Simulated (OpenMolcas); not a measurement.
## Multiconfigurational calculation, with input and output: Ce³⁺

Ce³⁺, among 8 point charges of −1 e at 2.76 Å, hexagonal bipyramid (D6h), axial distortion 0.89, whose field is part of the energies. Computed at this level: state-averaged SS-CASPT2, IPEA shift 0.25, imaginary shift 0.1 hartree, closed shells 5s 5p correlated, active space 1 electron in the shell 4f, basis ANO-RCC-VTZP, DKH2 scalar Hamiltonian, spin-orbit coupling by RASSI with atomic mean-field integrals (OpenMolcas).

**The input**
```
&GATEWAY
Coord
1

Ce 0.0 0.0 0.0
Basis=ANO-RCC-VTZP
Group=XYZ
NoMove
AngMom=0.0 0.0 0.0
AMFI
XField
4 Angstrom 0
2.760000 0.000000 0.000000 -1.000000
1.380000 2.390230 0.000000 -1.000000
1.380000 -2.390230 0.000000 -1.000000
0.000000 0.000000 2.456400 -1.000000
&SEWARD
&RASSCF
FileOrb=start.orb
Symmetry=2
Spin=2
nActEl=1 0 0
Inactive=15 12
Ras2=0 7
CIRoot=7 7 1
SDav=7
CIMx=300
Iter=120 100
PrWF=0.3
OrbListing=Nothing
MaxOrb=0
>>> COPY $Project.JobIph JOB001
&RASSI
NrOfJobIphs=1 7
1 2 3 4 5 6 7
IphNames
JOB001
EJob
SpinOrbit
DIPRint=1.0
SOCoupling=1000.0
Subsets=2
Property=9
'ANGMOM' 1 'ANGMOM' 2 'ANGMOM' 3 'MLTPL  1' 1 'MLTPL  1' 2 'MLTPL  1' 3
'AMFI' 1 'AMFI' 2 'AMFI' 3
SOProperty=3
'ANGMOM' 1 'ANGMOM' 2 'ANGMOM' 3
>>> COPY JOB001 $Project.JobIph
&CASPT2
Multistate=7 1 2 3 4 5 6 7
NoMult
Frozen=14 9
IPEA=0.25
Imaginary=0.1
MaxIter=60
WThr=0.0 0.3 0.05
PrWF=0.5
NoMix
```

The file start.orb holds starting orbitals from an earlier step. A driver script formed the levels outside the program, from RASSI's spin-orbit matrix and the CASPT2 energies (for multi-state variants, the effective Hamiltonian), averaged over the components of each term or state. The log and the time are those of the CASPT2 step.

Command:
```bash
OMP_NUM_THREADS=1 MOLCAS_MEM=2252 MOLCAS_PROJECT=a pymolcas a.inp > a.log  # once for each step of the input, in one work folder
```

**Output (extracts)**
```
--- CASPT2 ---
Orbital specifications:
      -----------------------

      Symmetry species                           1   2
                                                ag  au
      Frozen orbitals                           14   9
      Inactive orbitals                          1   3
      Active orbitals                            0   7
      Secondary orbitals                        36  34
      Deleted orbitals                           0   0
      Number of basis functions                 51  53
Type of calculation                        SS-CASPT2
      Fock operator                              state-specific
      IPEA shift                                 0.25
      Real shift                                 0.00
      Imaginary shift                            0.10
      The input orbitals will be transformed to quasi-canonical
Reference energy:       -8856.7950297119
      E2 (Non-variational):      -0.2116625584
      Shift correction:          -0.0001729746
      E2 (Variational):          -0.2118355330
      Total energy:           -8857.0068652449
      Residual norm:              0.0000006010
      Reference weight:           0.94644
      Contributions to the CASPT2 correlation energy
      Active & Virtual Only:          0.0000000000
      One Inactive Excited:          -0.0341226921
      Two Inactive Excited:          -0.1775398663
Reference energy:       -8856.7950297118
      E2 (Non-variational):      -0.2116582376
      Shift correction:          -0.0001729405
      E2 (Variational):          -0.2118311781
      Total energy:           -8857.0068608899
      Residual norm:              0.0000005972
      Reference weight:           0.94644
      Contributions to the CASPT2 correlation energy
      Active & Virtual Only:          0.0000000000
      One Inactive Excited:          -0.0341183712
      Two Inactive Excited:          -0.1775398664
::    CASPT2 Root  1     Total energy:  -8857.00686524
::    CASPT2 Root  2     Total energy:  -8857.00686089
::    CASPT2 Root  3     Total energy:  -8857.00616752
::    CASPT2 Root  4     Total energy:  -8857.00634560
::    CASPT2 Root  5     Total energy:  -8857.00486898
::    CASPT2 Root  6     Total energy:  -8857.00457514
::    CASPT2 Root  7     Total energy:  -8857.00434087
```

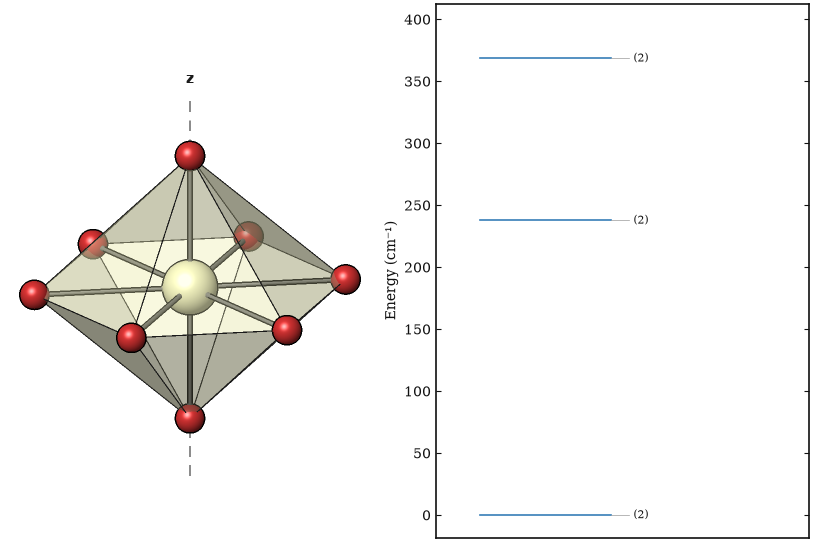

Ce³⁺ (4f) among 8 point charges of −1 e at 2.76 Å, arranged as: hexagonal bipyramid (D6h), axial distortion 0.89, with its levels. Labels give the representation in O, Td, D4 or D3 as the site allows (double group for half-integer spin) where it could be assigned and, in brackets, the degeneracy; spin-free states, where drawn, share the zero of the spin-orbit levels. The ground level is a Kramers doublet, 100 % from states of spin multiplicity 2, effective J = 2.50, with |mJ| = 3/2 the largest share (100 %). Its principal g values are 0.00, 0.00 and 2.53, easy-axis. The next level lies at 238 cm⁻¹. The lowest J multiplet spreads over 369 cm⁻¹.

**Key numbers**

- outcome: converged
- energy of the lowest spin-free term: −8857.00686 hartree
- energy of the lowest spin-orbit level: −8857.01297 hartree
- CASPT2 correlation energy: −0.2118 hartree
- largest spread among components of a term: 39.1 cm⁻¹
- lowest reference weight: 0.946
- hardware: 1 CPU thread, shared host
- wall time: 3.2 s

**Notes**

To bear in mind: point charges have no covalency.
